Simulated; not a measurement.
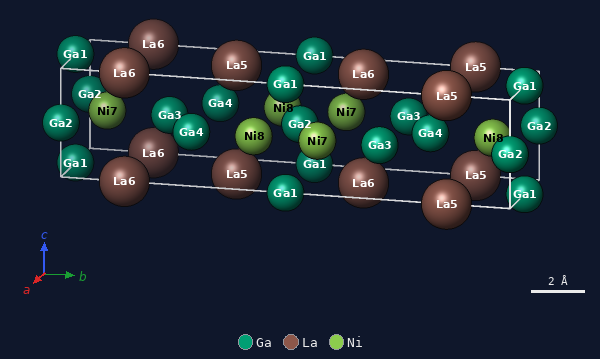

The input geometry (spheres-only view of the cell 2 times as large as that of the calculation, set on its symmetry axes, seen slightly off an axis; atoms are numbered from 1 in the order of the input). An atom can appear more than once, as a periodic image.

# Single-point calculation of LaGa₂Ni (part 1 of 2)

System: LaGa₂Ni (8 atoms in the cell).
Method: DFT PBEsol, scalar-relativistic, plane waves, PAW, spin-polarised.

The structure derives from a Materials Project entry. Figures and captions count atoms from 1; the log counts them from 0 in places.

Log
```
basis.fft_grid_basis auto: the FFT boxes are laid along the combinations [[1, 1, 0], [0, 1, 0], [0, 0, 1]] of the cell's own vectors, 4.249, 9.045 and 4.257 Å long. The dense box has 30×64×30 points. Along the cell's own vectors, as sized, it would have 64×64×30, 2.13 times as many. Of the 8 symmetry operations that the crystal satisfies within crystal.symmetry.tolerance (time reversal apart; of a slab, those that keep its plane) the dense box along the cell's own vectors carries 8, and the one as laid loses 4 of those. basis.fft_grid_basis: typed keeps the cell's own vectors: state it where this run's energies or levels are differenced outside the engine with another run's, or held beside a run that keeps those vectors.
La: projections on atomic orbitals take those of the free atom [Kr 4d10] 4f0 5s2 5p6 5d1 6s2, of charge +0.00 (hamiltonian.pseudopotentials.projection_atoms); the dataset's partial waves leave at most 1.9e-5 of an orbital's norm unspanned inside its sphere
Engine: dft, x86_64-unknown-linux-gnu
Pseudopotentials: kind: paw
Pseudopotential: Ga, paw, valence charge 13, recommended cutoff 420 eV (normal), Ga.paw
Pseudopotential: La, paw, valence charge 11, recommended cutoff 420 eV (normal), La.paw
Pseudopotential: Ni, paw, valence charge 18, recommended cutoff 420 eV (normal), Ni.paw
Functional definition: PBEsol
  exchange = pbesol_x
  correlation = pbesol_c
Crystal: 8 atoms, lattice volume = 159.048 Å³
Basis set: ecut = 420 eV, 3061 PW (Γ), FFT grids on a1+a2, a2, a3, exchange–correlation on 60×128×60 points (8 copies of the dense FFT grid, shifted against one another)
Bands: 67, of which v1, the nominal top of the filled ones, is band 55 counted from 1 (54 counted from 0)
Symmetry: 8 space group operations
Space group: Cmmm (ITA 65), of the structure as read, at distance tolerance 5.4e-5 Å
Magnetic group: BNS 65.481 (UNI 579), of the structure as read, at distance tolerance 5.4e-5 Å
k-points: 21 of 64
Non-local potential: Ga, projectors of the file, l = 0: 2, l = 1: 2, l = 2: 3, l = 3: 1
Non-local potential: La, projectors of the file, l = 0: 3, l = 1: 2, l = 2: 2, l = 3: 3
Non-local potential: Ni, projectors of the file, l = 0: 3, l = 1: 2, l = 2: 3, l = 3: 1
PAW form: soft (Blöchl's): semilocal exchange-correlation on the pseudo side does not see the compensation charge
PAW frozen core: Ga, regenerated for the run's functional, and the local potential with it (the file was generated under x = pbe(κ = 0.804, μ = 0.2195149727645171), c = pbe(β = 0.06672455060314922))
PAW frozen core: La, regenerated for the run's functional, and the local potential with it (the file was generated under x = pbe(κ = 0.804, μ = 0.2195149727645171), c = pbe(β = 0.06672455060314922))
PAW frozen core: Ni, regenerated for the run's functional, and the local potential with it (the file was generated under x = pbe(κ = 0.804, μ = 0.2195149727645171), c = pbe(β = 0.06672455060314922))
PAW one-centre angular grid: Ga, 590 points (default); XC on 64 Gauss nodes
PAW one-centre angular grid: La, 590 points (default); XC on 64 Gauss nodes
PAW one-centre angular grid: Ni, 590 points (default); XC on 64 Gauss nodes
Initial density: superposition of atomic densities (chi_scale 0.1, normalization cell, long waves kept (reshape's long-wave potential 0.16 eV rms))
Starting moments: Σ|m| = 1.6 μB on 2 of 8 sites
Initial wavefunctions: pseudopotential atomic-orbital guess
Functional: x = pbesol(κ = 0.804, μ = 0.12345679012345678), c = pbesol(β = 0.046)
SCF iter   1: F=—  HF=-38912.293719 eV  |F-HF|=—  |Δ(HF+E_count)|=         —  Δρ=4.77e-2 (↑4.77e-2 ↓2.40e-2)  dr2=1.15e1  dr2_m=7.08e-1  M=0.603 μB ∫|m|=0.863 μB  β_m=0.30  ethr=3.10e-3  ⟨swp⟩=5.8  Hψ=9616  notcnv=0
preconditioner: auto → Kerker (q_TF=auto, 2.566 Å⁻¹)  [metal: Δε(μ)=0.023 eV  Ē_g=10.073 eV  σ=0.100 eV  W_gap=0.13  n_scr=44 (ndim 8)  ℏωp=27.9 eV  f_vac=0.000  D(μ)=6.75/eV (n_scr^D=56)]
spin=Collinear: Kerker preconditioning applied to the charge; magnetization (m = ρ↑ − ρ↓) channel mixes plain (no charge-response kernel on spin).
SCF iter   2: F=—  HF=-38911.318403 eV  |F-HF|=—  |Δ(HF+E_count)|=   9.75e-1  Δρ=4.63e-2 (↑1.46e-2 ↓4.63e-2)  dr2=6.64e0  dr2_m=7.16e-1  M=0.519 μB ∫|m|=0.620 μB  β_m=0.30  ethr=3.10e-3  ⟨swp⟩=3.0  Hψ=5557  notcnv=0  defer=201
SCF iter   3: F=—  HF=-38910.945850 eV  |F-HF|=—  |Δ(HF+E_count)|=   3.73e-1  Δρ=3.33e-2 (↑3.33e-2 ↓1.28e-2)  dr2=4.89e0  dr2_m=2.79e-1  M=0.538 μB ∫|m|=0.711 μB  β_m=0.30  ethr=3.10e-3  ⟨swp⟩=3.0  Hψ=3796  notcnv=0  defer=201
SCF iter   4: F=—  HF=-38910.326784 eV  |F-HF|=—  |Δ(HF+E_count)|=   6.19e-1  Δρ=1.82e-2 (↑1.08e-2 ↓1.82e-2)  dr2=3.88e-1  dr2_m=2.76e-1  M=0.387 μB ∫|m|=0.530 μB  β_m=0.30  ethr=3.10e-3  ⟨swp⟩=3.0  Hψ=4710  notcnv=0  defer=202
SCF iter   5: F=—  HF=-38910.252650 eV  |F-HF|=—  |Δ(HF+E_count)|=   7.41e-2  Δρ=1.30e-2 (↑1.30e-2 ↓8.98e-3)  dr2=3.98e-2  dr2_m=1.70e-1  M=0.352 μB ∫|m|=0.481 μB  β_m=0.30  ethr=3.53e-4  ⟨swp⟩=2.9  Hψ=4803  notcnv=0  defer=202
SCF iter   6: F=—  HF=-38910.268850 eV  |F-HF|=—  |Δ(HF+E_count)|=   1.62e-2  Δρ=1.02e-2 (↑1.02e-2 ↓7.87e-3)  dr2=1.68e-2  dr2_m=1.17e-1  M=0.314 μB ∫|m|=0.426 μB  β_m=0.30  ethr=3.62e-5  ⟨swp⟩=2.1  Hψ=5358  notcnv=0  defer=199
SCF iter   7: F=—  HF=-38910.277521 eV  |F-HF|=—  |Δ(HF+E_count)|=   8.67e-3  Δρ=9.10e-3 (↑9.10e-3 ↓5.59e-3)  dr2=2.44e-2  dr2_m=7.84e-2  M=0.286 μB ∫|m|=0.382 μB  β_m=0.30  ethr=1.52e-5  ⟨swp⟩=2.2  Hψ=4921  notcnv=0  defer=199
SCF iter   8: F=—  HF=-38910.279982 eV  |F-HF|=—  |Δ(HF+E_count)|=   2.46e-3  Δρ=6.25e-3 (↑6.25e-3 ↓6.17e-3)  dr2=4.68e-4  dr2_m=5.62e-2  M=0.256 μB ∫|m|=0.337 μB  β_m=0.30  ethr=1.52e-5  ⟨swp⟩=1.5  Hψ=2896  notcnv=0  defer=199
SCF iter   9: F=—  HF=-38910.283651 eV  |F-HF|=—  |Δ(HF+E_count)|=   3.67e-3  Δρ=5.84e-3 (↑4.60e-3 ↓5.84e-3)  dr2=2.31e-3  dr2_m=3.97e-2  M=0.230 μB ∫|m|=0.299 μB  β_m=0.30  ethr=4.26e-7  ⟨swp⟩=2.3  Hψ=5084  notcnv=0  defer=199
Mixer restart at iter 9: flushing history
spin-set hold released at iteration 9 (site moments contracting): the magnetisation degrees of freedom join the quasi-Newton model from the next iteration; the mixer history was flushed
SCF iter  10: F=—  HF=-38910.286032 eV  |F-HF|=—  |Δ(HF+E_count)|=   2.38e-3  Δρ=4.59e-3 (↑4.59e-3 ↓4.11e-3)  dr2=3.61e-4  dr2_m=2.76e-2  M=0.207 μB ∫|m|=0.267 μB  β_m=0.65  ethr=4.26e-7  ⟨swp⟩=2.1  Hψ=4000  notcnv=0  defer=199
SCF iter  11: F=—  HF=-38910.311918 eV  |F-HF|=—  |Δ(HF+E_count)|=   2.59e-2  Δρ=9.34e-3 (↑5.75e-3 ↓9.34e-3)  dr2=2.97e-1  dr2_m=4.79e-3  M=0.128 μB ∫|m|=0.151 μB  β_m=0.14  ethr=3.28e-7  ⟨swp⟩=3.6  Hψ=7375  notcnv=0  defer=199  recentre
SCF iter  12: F=—  HF=-38910.288913 eV  |F-HF|=—  |Δ(HF+E_count)|=   2.30e-2  Δρ=3.21e-3 (↑3.21e-3 ↓2.86e-3)  dr2=2.15e-4  dr2_m=1.34e-2  M=0.166 μB ∫|m|=0.209 μB  β_m=0.41  ethr=3.28e-7  ⟨swp⟩=3.7  Hψ=7445  notcnv=0  defer=195
SCF iter  13: F=—  HF=-38910.291831 eV  |F-HF|=—  |Δ(HF+E_count)|=   2.92e-3  Δρ=4.05e-4 (↑4.05e-4 ↓3.21e-4)  dr2=6.44e-4  dr2_m=2.89e-5  M=0.062 μB ∫|m|=0.067 μB  β_m=0.61  ethr=1.95e-7  ⟨swp⟩=3.0  Hψ=6045  notcnv=0  defer=193
SCF iter  14: F=—  HF=-38910.291907 eV  |F-HF|=—  |Δ(HF+E_count)|=   7.69e-5  Δρ=2.76e-4 (↑2.76e-4 ↓2.07e-4)  dr2=2.89e-4  dr2_m=1.39e-5  M=0.049 μB ∫|m|=0.052 μB  β_m=0.81  ethr=1.95e-7  ⟨swp⟩=2.0  Hψ=3319  notcnv=0  defer=193
SCF iter  15: F=—  HF=-38910.291955 eV  |F-HF|=—  |Δ(HF+E_count)|=   4.74e-5  Δρ=9.70e-5 (↑6.97e-5 ↓9.70e-5)  dr2=2.25e-5  dr2_m=4.11e-6  M=0.029 μB ∫|m|=0.029 μB  β_m=0.90  ethr=1.95e-7  ⟨swp⟩=2.0  Hψ=3657  notcnv=0  defer=193
SCF iter  16: F=—  HF=-38910.291971 eV  |F-HF|=—  |Δ(HF+E_count)|=   1.60e-5  Δρ=4.77e-5 (↑3.08e-5 ↓4.77e-5)  dr2=3.51e-6  dr2_m=1.18e-6  M=0.015 μB ∫|m|=0.015 μB  β_m=0.78  ethr=2.04e-8  ⟨swp⟩=2.0  Hψ=4871  notcnv=0  defer=193
SCF iter  17: F=—  HF=-38910.291977 eV  |F-HF|=—  |Δ(HF+E_count)|=   5.86e-6  Δρ=2.18e-5 (↑2.18e-5 ↓1.84e-5)  dr2=1.60e-6  dr2_m=1.35e-7  M=0.005 μB ∫|m|=0.005 μB  β_m=0.77  ethr=3.19e-9  ⟨swp⟩=2.5  Hψ=4803  notcnv=0  defer=193
SCF iter  18: F=—  HF=-38910.291977 eV  |F-HF|=—  |Δ(HF+E_count)|=   6.80e-7  Δρ=1.79e-5 (↑1.50e-5 ↓1.79e-5)  dr2=1.33e-6  dr2_m=2.80e-8  M=0.002 μB ∫|m|=0.002 μB  β_m=0.88  ethr=1.46e-9  ⟨swp⟩=2.0  Hψ=4317  notcnv=0  defer=193
iter 19 did not close the SCF: its close was put off for a magnetic moment that had not settled (scf_convergence_deferred on its scf_iter line)
SCF iter  19: F=-38910.291977 eV  HF=-38910.291978 eV  |F-HF|=2.69e-8  |Δ(HF+E_count)|=   7.65e-8  Δρ=2.50e-6 (↑2.50e-6 ↓1.47e-6)  dr2=2.62e-8  dr2_m=1.66e-9  M=0.000 μB ∫|m|=0.000 μB  β_m=0.84  ethr=9.09e-11  ⟨swp⟩=12.8  Hψ=14594  notcnv=0
SCF iter  20: F=-38910.291978 eV  HF=-38910.291978 eV  |F-HF|=1.45e-8  |Δ(HF+E_count)|=   5.15e-9  Δρ=1.60e-6 (↑1.60e-6 ↓1.59e-6)  dr2=1.52e-8  dr2_m=5.94e-11  M=0.000 μB ∫|m|=0.000 μB  ethr=2.38e-11  ⟨swp⟩=2.4  Hψ=8210  notcnv=0
WARN: the starting moments were not kept: the SCF closed with an absolute magnetisation of 1.0e-4 μB, where they sum to 1.6 μB in size (2 sites). That is at most 0.1 of that sum. Measured as dr2_m measures the in/out step, that magnetisation stands 4.1e-10 eV from none, at or under the dr2_threshold of 1.0e-7 eV: it is no larger than a step whose dr2_m would equal this threshold. The system may hold no moment; this SCF shows only that its start led to no more than that. To try another start: raise the starting moments (crystal.atoms[].spin, magnetization.per_species, magnetization.initial_magnetization, or on a non-collinear deck that types none of these the spinor_matrix: blocks that start its atoms; where the total moment is fixed, keep their sum and leave initial_magnetization as it is; typed ones take the place of any that the run laid by itself, positive ones on a crystal's lanthanoids without a Hubbard term where scf.initial_density.shell_occupations: [] is typed) or, if the notice of its spin-set hold's release reads "site moments contracting" or "site moments show no strong build", lengthen the hold (scf.mixing.spin_hold: { on: { confirm: 4 } }). Each may lead to a state that holds a moment. A second SCF, from the converged charge density, with the starting moments and any scf.initial_density.shell_occupations laid on it anew, would have followed, and was not run: the deck does not ask for one (magnetization.retry_lost_moments is false, the default). To let it run, set magnetization.retry_lost_moments: true and run the deck again, where that key's refused combinations let it; where memory then withholds it, that run's warning says so.
SCF 1 converged in 20 iterations: F = -38910.291978 eV  dr2 = 1.52e-8
  greatest PAW one-centre occupation: 1.001 electrons in one spin orbital (limit 2), on the Ni atom at site 7 (counted from 0), in its partial waves of l = 1
```

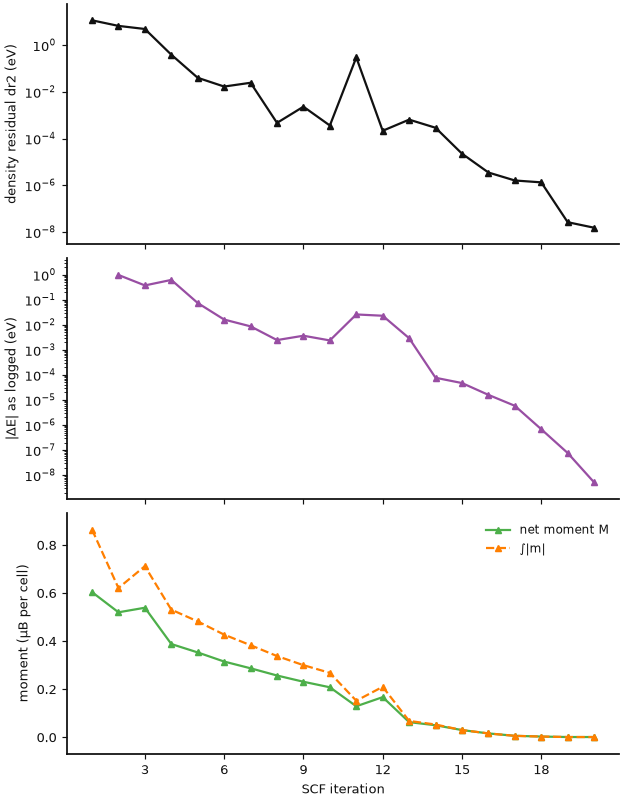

Convergence of the self-consistent field: density residual dr2, size of the energy change and magnetic moment against the SCF iteration. The residual falls unevenly and jumps up by a factor of two or more 3 times on the way down. The net moment goes from 0.6 to 0.0 μB per cell, and ∫|m| falls to zero.

```
SCF converged after 20 iterations
Magnetization: 0.0001 μB (55.0001 up, 54.9999 down)
Absolute magnetization: 0.0001 μB (∫|ρ↑−ρ↓|, with the PAW one-centre terms)
Spin contamination: 0.0000 ħ² per cell (⟨S²⟩ above its minimum at these occupations)
Per-site moments (μB) at R_I (Å): [(1.2312541128661896e-6, 1.0173821007654058), (1.4015992357688115e-6, 1.0159035694856036), (3.902022924805018e-6, 1.0063929299563752), (3.902022924715923e-6, 1.0063929299563752), (1.066412404281914e-5, 1.3356197035874644), (1.0664124042682037e-5, 1.3356197035874644), (5.9010504045045955e-6, 1.0063929299563752), (5.90105040419388e-6, 1.0063929299563752)]
Free energy (F): -38910.291978 eV
Harris-Foulkes:  -38910.291978 eV  (|F-HF|=1.45e-8)
Internal energy: -38910.252379 eV  (E = F + TS)
E sigma→0 (E₀):  -38910.272178 eV
Entropy (-TS):   -0.039599 eV (-4.950 meV/atom)
Fermi energy:    11.954658 eV
```

Run time: the PBEsol single point behind this (8 atoms in its input) took 5.5 s of wall time on 8 threads of Intel Xeon 6975P-C (Granite Rapids), with a peak memory of 1.1 GiB. The command was `dft run input.yaml --threads 8 --pin off --max-ram 14336MiB --backend cpu --events-out ev --progress --plain --runs-dir out`. The host was shared, so the time is rough. The program was a development build.
